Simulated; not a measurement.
# KNiF₃: exchange against distance

KNiF₃ in the cubic space group Pm3̄m; a = 4.000 Å. The couplings belong to the antiferromagnetic state, calculated with the PBEsol+U functional (a plane-wave cutoff of 420 eV and 4 × 8 × 8 k-points for the magnetic cell of 10 atoms), with U = 6 eV on Ni d; the moments are 1.72 μB on Ni, counted near the atoms alone. They come from small turns of the moments, whose directions were held while everything else could respond. Energies follow E = −Σ J(ij) e(i)·e(j) over all i ≠ j (each pair enters twice) with unit vectors e; J > 0 favours parallel moments.

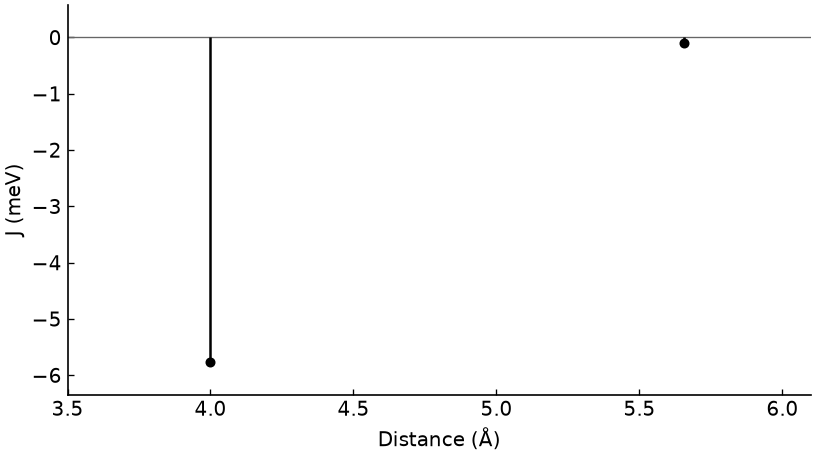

The couplings that matter, and how the neighbours point in this state:

```
distance (Å)  parallel neighbours  antiparallel neighbours  J (meV)
        4.00                    0                        6    −5.77
        5.66                   12                        0    −0.10
```

## Exercises

1. Which pairs couple most strongly, and how do they want to align?
2. Add up the couplings of one atom, with a plus sign for parallel and a minus sign for antiparallel neighbours. Which ordering temperature does mean-field theory give?

## Answers

1. Pairs Ni–Ni at 4.00 Å (6 neighbours) have the strongest coupling: −5.77 meV, which favours antiparallel moments.
2. The sum is 33.4 meV. Mean-field theory for classical spins gives T = 2 × 33.4 meV / (3 k_B) = 259 K. Couplings too weak for the table change this by about one percent, and fluctuations bring the real transition of such a model lower.

As a check, the couplings were set against total energies of other collinear orders: the costliest of the three lies 71.5 meV a magnetic atom above this state in self-consistent runs, and 69.2 meV by the couplings. The measured Néel temperature is about 245 K (arXiv:2110.13026).

Measured cost of the runs behind these results (PBEsol+U, spin-polarised, KNiF3, cutoff 420 eV), all on 8 threads of Arm Neoverse V2, shared host:

| run | atoms | k-mesh | wall time |
| --- | --- | --- | --- |
| SCF | 5 | 8×8×8 | 4.5 s |
| SCF | 10 | 8×8×4 | 5.9 s |
| SCF | 10 | 8×4×8 | 5.4 s |
| SCF, exchange couplings and bands, from a saved state | 10 | 4×8×8 | 89 s |

Each time is that of one step. Some steps read the files of earlier runs, which need not all be listed here.
